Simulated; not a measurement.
# Relaxation around Mg on the Si site in CaMg₃Si₄O₁₂

Mg on the Si site in CaMg₃Si₄O₁₂, a crystal with space group C2: neutral, in a supercell of 80 atoms whose total spin moment was set to 2 μB. The atoms were relaxed with PBEsol.

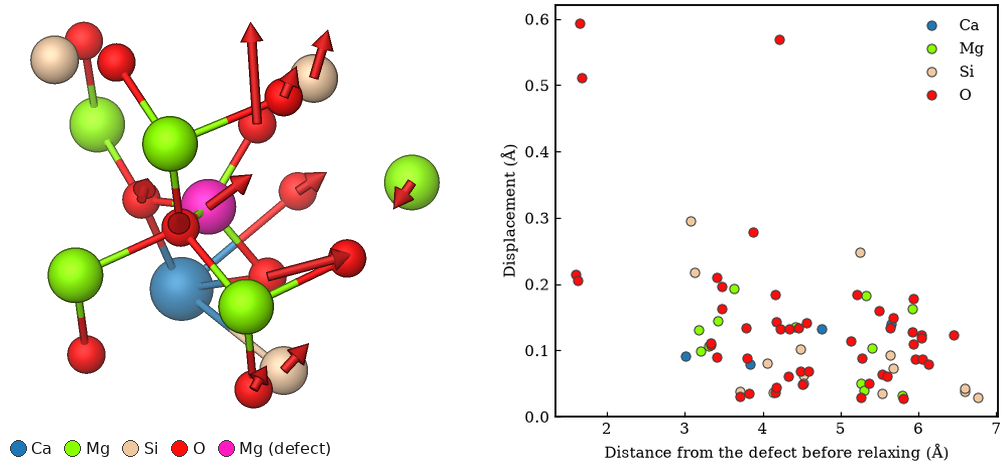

Left: the surroundings of the defect before relaxing, with arrows 3 times as long as the displacements. Right: how far each other atom moves.

The nearest neighbours of the Mg atom are four O. Their distance from it grows from 1.64 to 1.90 Å on average. Mg itself leaves the site's centre by 0.33 Å. The largest displacement of another atom is 0.59 Å; beyond 4.8 Å, half the shortest distance between a defect and its periodic image, no atom moves by more than 0.25 Å.

The run (relaxation of atoms, PBEsol, spin-polarised, Ca4Mg13Si15O48, 80 atoms, k-mesh 1×1×1, cutoff 420 eV) took 10 min on 4 threads of Arm Neoverse V2, shared host.
